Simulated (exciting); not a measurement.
# Li3BrO: the O K edge from the Bethe–Salpeter equation, part 2 of 3

Wanted: the near-edge spectrum and the bound core excitons at the O K edge of Li3BrO.

exciting sodium; X-ray absorption, core-level Bethe-Salpeter equation, exchange and statically screened direct term, Tamm-Dancoff, all-electron LAPW+lo LDA.

So far. Step 3 (A richer basis for the empty states): Against the first ground state the total energy moves by -4 meV an atom and the gap by -0.01 eV.

## (4) Screening, kernels and BSE for O atom 2

The absorber has 6 Li at 2.03 Å (octahedral, site symmetry m-3m).

Contents of input.xml:

```
<input>
  <title>Li3BrO</title>
  <structure speciespath="." autormt="false" epslat="1.0e-5">
    <crystal>
      <basevect>7.6647291601 0.0000000000 0.0000000000</basevect>
      <basevect>0.0000000000 7.6647291601 0.0000000000</basevect>
      <basevect>0.0000000000 0.0000000000 7.6647291601</basevect>
    </crystal>
    <species speciesfile="Br.xml" rmt="2.300">
      <atom coord="0.5000000000 0.5000000000 0.5000000000"/>
    </species>
    <species speciesfile="O.xml" rmt="1.813">
      <atom coord="0.0000000000 0.0000000000 0.0000000000"/>
    </species>
    <species speciesfile="Li.xml" rmt="1.904">
      <atom coord="0.0000000000 0.0000000000 0.5000000000"/>
      <atom coord="0.0000000000 0.5000000000 0.0000000000"/>
      <atom coord="0.5000000000 0.0000000000 0.0000000000"/>
    </species>
  </structure>
  <groundstate do="skip" xctype="LDA_PW" ngridk="4 4 4" rgkmax="7" gmaxvr="14" nempty="8" swidth="0.001" maxscl="100" epsengy="1e-5"/>
  <xs xstype="BSE" ngridk="4 4 4" ngridq="4 4 4" vkloff="0.097 0.273 0.493" rgkmax="7" nempty="29" gqmax="3" lmaxapwwf="5" lmaxemat="2" broad="0.01654" tevout="true">
    <energywindow intv="18.042 19.659" points="439"/>
    <screening screentype="full" nempty="50"/>
    <BSE xas="true" xasspecies="2" xasatom="1" xasedge="K" bsetype="singlet" nstlxas="1 25"/>
    <qpointset>
      <qpoint>0 0 0</qpoint>
    </qpointset>
    <plan>
      <doonly task="xsgeneigvec"/>
      <doonly task="writepmatxs"/>
      <doonly task="scrgeneigvec"/>
      <doonly task="scrwritepmat"/>
      <doonly task="screen"/>
      <doonly task="scrcoulint"/>
      <doonly task="exccoulint"/>
    </plan>
  </xs>
</input>
```

Contents of input.xml for the last start (plan only):

```
  <plan>
    <doonly task="bse"/>
  </plan>
```

Started as:

```
$ OMP_NUM_THREADS=1 mpirun -n 4 exciting
$ OMP_NUM_THREADS=4 exciting
```

Numbers of over 12 decimals in the logs are rounded to 6 here.

Log:

```text
| EXCITING SODIUM started for task xsgeneigvec ( 301)                          =
One-shot GS runs for BSE calculations
One-shot GS runs for k+qmt/2 grids
Info(xsgeneigvec): Generating eigenvectors for Q-point      1
Info(xsgeneigvec): Generation of eigenvectors finished
| EXCITING SODIUM started for task writepmatxs ( 320)                          =
Info(writepmatxs): Momentum matrix elements finished
| EXCITING SODIUM started for task scrgeneigvec ( 401)                         =
One-shot GS runs for BSE calculations
One-shot GS runs for k+qmt/2 grids
Info(xsgeneigvec): Generating eigenvectors for Q-point      1
Using screening GS parameters.
Info(xsgeneigvec): Generation of eigenvectors finished
| EXCITING SODIUM started for task scrwritepmat ( 420)                         =
Info(writepmatxs): Momentum matrix elements finished
Info(scrwritepmat): Momentum matrix elements for screening finished
| EXCITING SODIUM started for task screen ( 430)                               =
Info(screenlauncher): Calculating screening for unshifted q-grid.
Info(screenlauncher): Number of q points:      10
Info(screenlauncher): lowest (partially)  unoccupied state:     17
Info(screenlauncher): highest (partially) occupied state  :     16
Info(screenlauncher): number of occupied states considered:   16
Info(screenlauncher): number of unoccupied states considered:   51
Info(screenlauncher): Starting loop over q-points
Info(screenlauncher): Screening for unshifted q-grid finished
Info(screenlauncher): Screening finished
| EXCITING SODIUM started for task scrcoulint ( 440)                           =
Info(scrcoulintlauncher): Setting up screened Coulomb interaction matrix W.
Info(scrcoulintlauncher): Using momentum transfer vectors from list :   1 to  1
Info(scrcoulintlauncher): Calculating screened Coulomb interaction matrix W
Info(scrcoulintlauncher): Momentum transfer list index: iqmt=  1
Info(scrcoulintlauncher): Momentum transfer: vqmtl=   0.000   0.000   0.000
Info(scrcoulintlauncher): Calculating RR block of W
Info(scrcoulint): Inspecting occupations...
Info(setranges_modxs): Number of non-reduced k-points:       64
Info(setranges_modxs): Number of states considered:       46
Info(setranges_modxs): Number of (partially) occupied states:        2
Info(setranges_modxs): Highest (partially) occupied states:       16
Info(setranges_modxs): Number of (partially) unoccupied states:       30
Info(setranges_modxs): Lowest (partially) unoccupied states:       17
Info(scrcoulint): Selecting transitions...
Info(select_transitions): Inspecting transitions in the  band interval:
  lowest occupied state:   1
  highest occupied state:   2
  lowest unoccupied state:  17
  highest unoccupied state:  41
  Opening gap with a scissor of:      0.000/H      0.000/eV
Info(select_transitions): Number of participating transitions:    3200
Info(scrcoulint): Size of file SCCLI will be about     0.077486 GB
Info(scrcoulint): Using q-grid
Info(scrcoulint): Number of reduced q-points:     10
Info(scrcoulint): Number of non-reduced q-points:     64
Info(scrcoulint): Calculating W(G1,G2,qr) fourier coefficients
Info(scrcoulint): Calculating W matrix elements
Info(scrcoulintlauncher): Screened coulomb interaction finished for iqmt=   1
| EXCITING SODIUM started for task exccoulint ( 441)                           =
Info(exccoulintlauncher): Setting up exchange interaction matrix V.
Info(exccoulintlauncher): Using momentum transfer vectors from list :   1 to  1
Info(exccoulintlauncher):Calculating exchange interaction matrix V
Info(exccoulintlauncher): Momentum transfer list index: iqmt=  1
Info(exccoulintlauncher): Momentum transfer: vqmtl=   0.000   0.000   0.000
Info(exccoulintlauncher): Calculating RR block of V
Info(exccoulint): Inspecting occupations...
Info(setranges_modxs): Number of non-reduced k-points:       64
Info(setranges_modxs): Number of states considered:       46
Info(setranges_modxs): Number of (partially) occupied states:        2
Info(setranges_modxs): Highest (partially) occupied states:       16
Info(setranges_modxs): Number of (partially) unoccupied states:       30
Info(setranges_modxs): Lowest (partially) unoccupied states:       17
Info(exccoulint): Selecting transitions...
Info(select_transitions): Inspecting transitions in the  band interval:
  lowest occupied state:   1
  highest occupied state:   2
  lowest unoccupied state:  17
  highest unoccupied state:  41
  Opening gap with a scissor of:      0.000/H      0.000/eV
Info(select_transitions): Number of participating transitions:    3200
Info(exccoulint): Size of file EXCLI will be about     0.077486 GB
Info(exccoulint): Generating plane wave matrix elements for momentum transfer iqmt=   1
  Timing (in seconds)	   :     444.049
Info(exccoulint): Generating V matrix elements
Info(exccoulint): Zeroing Coulomb potential at G+qmt index:  1
Info(exccoulintlauncher): Exchange interaction finished for iqmt=   1
| EXCITING SODIUM started for task bse ( 445)                                  =
Info(bselauncher): Init time:    0.861234
Info(bselauncher): Setting up and diagonalizing BSE Hamiltonian.
Info(bselauncher): Using momentum transfer vectors from list :   1 to  1
Info(bselauncher): Distributing qmt-points over   1 processes.
Info(bselauncher): BSE type: singlet
Info(bselauncher): Momentum transfer list index: iqmt=  1
Info(bselauncher): Momentum transfer: vqmtl=   0.000   0.000   0.000
Info(bse): Inspecting occupations...
Info(setranges_modxs): Number of non-reduced k-points:       64
Info(setranges_modxs): Number of states considered:       46
Info(setranges_modxs): Number of (partially) occupied states:        2
Info(setranges_modxs): Highest (partially) occupied states:       16
Info(setranges_modxs): Number of (partially) unoccupied states:       30
Info(setranges_modxs): Lowest (partially) unoccupied states:       17
Info(select_transitions): Inspecting transitions in the  band interval:
  lowest occupied state:   1
  highest occupied state:   2
  lowest unoccupied state:  17
  highest unoccupied state:  41
  Opening gap with a scissor of:      0.000/H      0.000/eV
Info(select_transitions): Number of participating transitions:    3200
Info(bse): Selecting transitions...
Info(bse):bsegap (eV):   503.329685
Info(bse): Assembling BSE matrix
  RR/RA blocks of global BSE-Hamiltonian:
  Size of the Hamiltonian:    3200
  Number of k-points:      64
  Distributing matrix to   1 processes
  Local matrix shape   3200 x  3200
Info(bse): max local RAM needed for BSE matrices ~     0.152588 GB
Info(setup_bse_block): Setting up RR part of hamiltonian
Info(setup_bse_block): Singlet spin state
Info(bse): Diagonalizing RR Hamiltonian (TDA)
Info(bse): Invoking Lapack routine ZHEEVR
      3200 eigen solutions found in the interval:
         i1=       1 i2=    3200
Info(bse): Writing excition energies and oscillator strengths to text file.
Info(makespectrum_dist): Making spectrum using formula for coupling with time reversed AR basis.
Info(makespectrum_dist): Using formalism for vanishing momentum transfer.
Info(writederived): Writing quantities derived from the macroscopic dielectric function.
Info(bselauncher): Spectrum finished for iqmt=  1
Info(bselauncher): All done for BSE type singlet
```

Wall time 17 min (4 MPI ranks of Intel Xeon at 2.70GHz, shared host).

Wall time by task: xsgeneigvec 11 s, writepmatxs 9.8 s, scrgeneigvec 9.5 s, scrwritepmat 7.3 s, screen 2.5 min, scrcoulint 6 min, exccoulint 7.5 min, bse 46 s.

The O K spectrum of O atom 2 (energy from the Kohn–Sham onset, core level to the lowest empty state found on the meshes used, 502.95 eV; the ground-state mesh sets it, and the shifted mesh has its lowest transition 0.38 eV above it; Im ε scaled to the maximum of the singlet run; cut below the end of the band set):

```
E (eV)  Im ε
  -4.0  0.03
  -3.0  0.04
  -2.0  0.08
  -1.0  0.25
   0.0  0.95
   1.0  0.62
   2.0  0.95
   3.0  0.46
   4.0  0.29
   5.0  0.22
   6.0  0.30
   7.0  0.32
   8.0  0.34
   9.0  0.44
  10.0  0.31
  11.0  0.28
  12.0  0.25
  13.0  0.18
  14.0  0.13
  15.0  0.11
  16.0  0.14
  17.0  0.12
  18.0  0.11
```

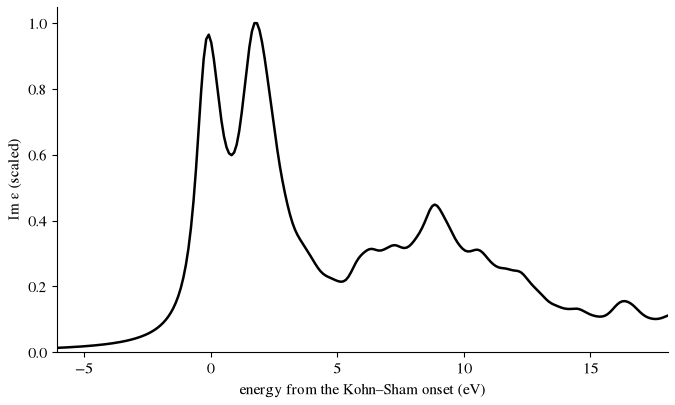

The O K edge of O atom 2.

Maxima (height): -0.1 eV (0.96), 1.7 eV (1.00), 8.8 eV (0.45) and 16.4 eV (0.16).

The Hamiltonian has 3200 rows. The lowest groups of eigenvalues and the brightest ones, on the scale above (the program counts from the shifted mesh's onset, 0.38 eV higher). Core spinors bring spin-forbidden partners, so dark means forbidden by spin or by symmetry, and the shifted mesh splits states that symmetry would keep together:

```
energy (eV)  states within 10 meV  relative strength
     -0.717                     2             0.0019
     -0.381                     2             0.0018
     -0.317                     1               dark
     -0.301                     1               0.73
     -0.269                     3             0.0021
     -0.244                     1               0.80
     -0.143                     1               1.00
      0.095                     2               0.33
      1.710                     3               0.45
      1.772                     3               0.60
      2.134                     4               0.30
```

## (5) Independent particles

input.xml, as its differences from that of step 4:

```diff
@@ -24,3 +24,3 @@
     <screening screentype="full" nempty="50"/>
-    <BSE xas="true" xasspecies="2" xasatom="1" xasedge="K" bsetype="singlet" nstlxas="1 25"/>
+    <BSE xas="true" xasspecies="2" xasatom="1" xasedge="K" bsetype="IP" nstlxas="1 25"/>
     <qpointset>
@@ -29,9 +29,3 @@
     <plan>
-      <doonly task="xsgeneigvec"/>
-      <doonly task="writepmatxs"/>
-      <doonly task="scrgeneigvec"/>
-      <doonly task="scrwritepmat"/>
-      <doonly task="screen"/>
-      <doonly task="scrcoulint"/>
-      <doonly task="exccoulint"/>
+      <doonly task="bse"/>
     </plan>
```

Started as:

```
$ OMP_NUM_THREADS=4 exciting
```

Log:

```text
| EXCITING SODIUM started for task bse ( 445)                                  =
Info(bselauncher): Init time:    0.912714
Info(bselauncher): Setting up and diagonalizing BSE Hamiltonian.
Info(bselauncher): Using momentum transfer vectors from list :   1 to  1
Info(bselauncher): Distributing qmt-points over   1 processes.
Info(bselauncher): BSE type: IP
Info(bselauncher): Momentum transfer list index: iqmt=  1
Info(bselauncher): Momentum transfer: vqmtl=   0.000   0.000   0.000
Info(bse): Inspecting occupations...
Info(setranges_modxs): Number of non-reduced k-points:       64
[...]
highest unoccupied state:  41
  Opening gap with a scissor of:      0.000/H      0.000/eV
Info(select_transitions): Number of participating transitions:    3200
Info(bse): Selecting transitions...
Info(bse):bsegap (eV):   503.329685
Info(bse): IP requested, nothing much to do
Info(bse): Writing excition energies and oscillator strengths to text file.
Info(makespectrum_dist): Making spectrum using formula for coupling with time reversed AR basis.
Info(makespectrum_dist): Using formalism for vanishing momentum transfer.
Info(writederived): Writing quantities derived from the macroscopic dielectric function.
Info(bselauncher): Spectrum finished for iqmt=  1
Info(bselauncher): All done for BSE type IP
```

The job ended after 3 s (4 threads).

Maxima (height): 4.0 eV (0.67), 7.1 eV (0.37), 10.4 eV (0.44), 13.7 eV (0.48) and 17.4 eV (0.28); 1 lower ones aren't listed. Against the singlet run the r.m.s. difference is 78 %. Moving the earlier curve by +3.6 eV leaves 41 %. The highest maximum lies at 4.0 eV (0.67), against 1.7 eV (1.00).

## (6) Exchange alone

input.xml, as its differences from that of step 5:

```diff
@@ -24,3 +24,3 @@
     <screening screentype="full" nempty="50"/>
-    <BSE xas="true" xasspecies="2" xasatom="1" xasedge="K" bsetype="IP" nstlxas="1 25"/>
+    <BSE xas="true" xasspecies="2" xasatom="1" xasedge="K" bsetype="RPA" nstlxas="1 25"/>
     <qpointset>
```

Started as:

```
$ OMP_NUM_THREADS=4 exciting
```

Log:

```text
| EXCITING SODIUM started for task bse ( 445)                                  =
Info(bselauncher): Init time:    0.866326
Info(bselauncher): Setting up and diagonalizing BSE Hamiltonian.
Info(bselauncher): Using momentum transfer vectors from list :   1 to  1
Info(bselauncher): Distributing qmt-points over   1 processes.
Info(bselauncher): BSE type: RPA
Info(bselauncher): Momentum transfer list index: iqmt=  1
Info(bselauncher): Momentum transfer: vqmtl=   0.000   0.000   0.000
Info(bse): Inspecting occupations...
Info(setranges_modxs): Number of non-reduced k-points:       64
[...]
Info(setup_bse_block): Setting up RR part of hamiltonian
Info(setup_bse_block): Using RPA approximation
Info(bse): Diagonalizing RR Hamiltonian (TDA)
Info(bse): Invoking Lapack routine ZHEEVR
      3200 eigen solutions found in the interval:
         i1=       1 i2=    3200
Info(bse): Writing excition energies and oscillator strengths to text file.
Info(makespectrum_dist): Making spectrum using formula for coupling with time reversed AR basis.
Info(makespectrum_dist): Using formalism for vanishing momentum transfer.
Info(writederived): Writing quantities derived from the macroscopic dielectric function.
Info(bselauncher): Spectrum finished for iqmt=  1
Info(bselauncher): All done for BSE type RPA
```

Wall time 46 s (4 threads).

Maxima (height): 4.0 eV (0.65), 7.1 eV (0.37), 10.5 eV (0.44), 13.7 eV (0.50) and 17.4 eV (0.29); 1 lower ones aren't listed. The spectrum differs from the independent-particle run by 3 % r.m.s.

## (7) Direct term alone

input.xml, as its differences from that of step 6:

```diff
@@ -24,3 +24,3 @@
     <screening screentype="full" nempty="50"/>
-    <BSE xas="true" xasspecies="2" xasatom="1" xasedge="K" bsetype="RPA" nstlxas="1 25"/>
+    <BSE xas="true" xasspecies="2" xasatom="1" xasedge="K" bsetype="triplet" nstlxas="1 25"/>
     <qpointset>
```

Started as:

```
$ OMP_NUM_THREADS=4 exciting
```

Log:

```text
| EXCITING SODIUM started for task bse ( 445)                                  =
Info(bselauncher): Init time:    0.670631
Info(bselauncher): Setting up and diagonalizing BSE Hamiltonian.
Info(bselauncher): Using momentum transfer vectors from list :   1 to  1
Info(bselauncher): Distributing qmt-points over   1 processes.
Info(bselauncher): BSE type: triplet
Info(bselauncher): Momentum transfer list index: iqmt=  1
Info(bselauncher): Momentum transfer: vqmtl=   0.000   0.000   0.000
Info(bse): Inspecting occupations...
[...]
Info(setup_bse_block): Setting up RR part of hamiltonian
Info(setup_bse_block): Triplet spin state
Info(bse): Diagonalizing RR Hamiltonian (TDA)
Info(bse): Invoking Lapack routine ZHEEVR
      3200 eigen solutions found in the interval:
         i1=       1 i2=    3200
Info(bse): Writing excition energies and oscillator strengths to text file.
Info(makespectrum_dist): Making spectrum using formula for coupling with time reversed AR basis.
Info(makespectrum_dist): Using formalism for vanishing momentum transfer.
Info(writederived): Writing quantities derived from the macroscopic dielectric function.
Info(bselauncher): Spectrum finished for iqmt=  1
Info(bselauncher): All done for BSE type triplet
```

It took 52 s on 4 threads.

Maxima (height): -0.2 eV (1.02), 1.7 eV (1.01), 8.8 eV (0.44) and 16.4 eV (0.15). The spectrum differs from the singlet run by 4 % r.m.s. The highest maximum lies at -0.2 eV (1.02), against 1.7 eV (1.00).

## (8) Broadening

Changed against the first singlet run: half width (eV) from 0.45 to 1.35.

input.xml, as its differences from that of step 7:

```diff
@@ -21,6 +21,6 @@
   <groundstate do="skip" xctype="LDA_PW" ngridk="4 4 4" rgkmax="7" gmaxvr="14" nempty="8" swidth="0.001" maxscl="100" epsengy="1e-5"/>
-  <xs xstype="BSE" ngridk="4 4 4" ngridq="4 4 4" vkloff="0.097 0.273 0.493" rgkmax="7" nempty="29" gqmax="3" lmaxapwwf="5" lmaxemat="2" broad="0.01654" tevout="true">
+  <xs xstype="BSE" ngridk="4 4 4" ngridq="4 4 4" vkloff="0.097 0.273 0.493" rgkmax="7" nempty="29" gqmax="3" lmaxapwwf="5" lmaxemat="2" broad="0.04961" tevout="true">
     <energywindow intv="18.042 19.659" points="439"/>
     <screening screentype="full" nempty="50"/>
-    <BSE xas="true" xasspecies="2" xasatom="1" xasedge="K" bsetype="triplet" nstlxas="1 25"/>
+    <BSE xas="true" xasspecies="2" xasatom="1" xasedge="K" bsetype="singlet" nstlxas="1 25"/>
     <qpointset>
```

Started as:

```
$ OMP_NUM_THREADS=4 exciting
```

Log:

```text
| EXCITING SODIUM started for task bse ( 445)                                  =
Info(bselauncher): Init time:    1.076356
Info(bselauncher): Setting up and diagonalizing BSE Hamiltonian.
Info(bselauncher): Using momentum transfer vectors from list :   1 to  1
Info(bselauncher): Distributing qmt-points over   1 processes.
Info(bselauncher): BSE type: singlet
Info(bselauncher): Momentum transfer list index: iqmt=  1
Info(bselauncher): Momentum transfer: vqmtl=   0.000   0.000   0.000
Info(bse): Inspecting occupations...
[...]
Info(setup_bse_block): Setting up RR part of hamiltonian
Info(setup_bse_block): Singlet spin state
Info(bse): Diagonalizing RR Hamiltonian (TDA)
Info(bse): Invoking Lapack routine ZHEEVR
      3200 eigen solutions found in the interval:
         i1=       1 i2=    3200
Info(bse): Writing excition energies and oscillator strengths to text file.
Info(makespectrum_dist): Making spectrum using formula for coupling with time reversed AR basis.
Info(makespectrum_dist): Using formalism for vanishing momentum transfer.
Info(writederived): Writing quantities derived from the macroscopic dielectric function.
Info(bselauncher): Spectrum finished for iqmt=  1
Info(bselauncher): All done for BSE type singlet
```

The job ended after 50 s (4 threads).

Against the singlet run the r.m.s. difference is 29 %. The highest maximum lies at 1.6 eV (0.62), against 1.7 eV (1.00). Only the width of each line changes; the area stays. A table step wider than the lines misses their tops.

```
E (eV)  first run  this run
 -10.0       0.01      0.02
  -9.0       0.01      0.02
  -8.0       0.01      0.02
  -7.0       0.01      0.03
  -6.0       0.01      0.04
  -5.0       0.02      0.05
  -4.0       0.03      0.07
  -3.0       0.04      0.11
  -2.0       0.08      0.18
  -1.0       0.25      0.34
   0.0       0.95      0.54
   1.0       0.62      0.59
   2.0       0.95      0.60
   3.0       0.46      0.47
   4.0       0.29      0.34
   5.0       0.22      0.29
   6.0       0.30      0.29
   7.0       0.32      0.31
   8.0       0.34      0.32
   9.0       0.44      0.33
  10.0       0.31      0.30
  11.0       0.28      0.27
  12.0       0.25      0.23
  13.0       0.18      0.19
  14.0       0.13      0.16
  15.0       0.11      0.14
  16.0       0.14      0.13
  17.0       0.12      0.12
  18.0       0.11      0.11
```

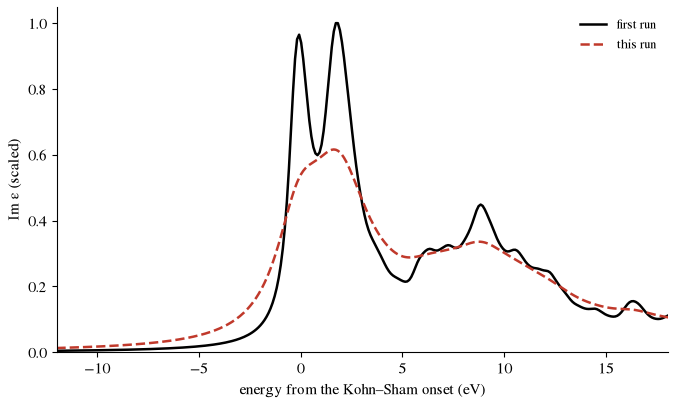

This run beside the first singlet run.

[end of part 2 of 3]

[Banner, clock and machine lines of the logs are left out without a mark of their own.]

[Logs are printed without paths, hosts, clocks, repeated set-up lines and the standing remarks that a program may print on its own settings, such as how far it seeks lower states.]

[Hosts, paths, dates, database ids (printed as entryN), source tags and the programs' standing remarks are cut or masked in the printed files.]
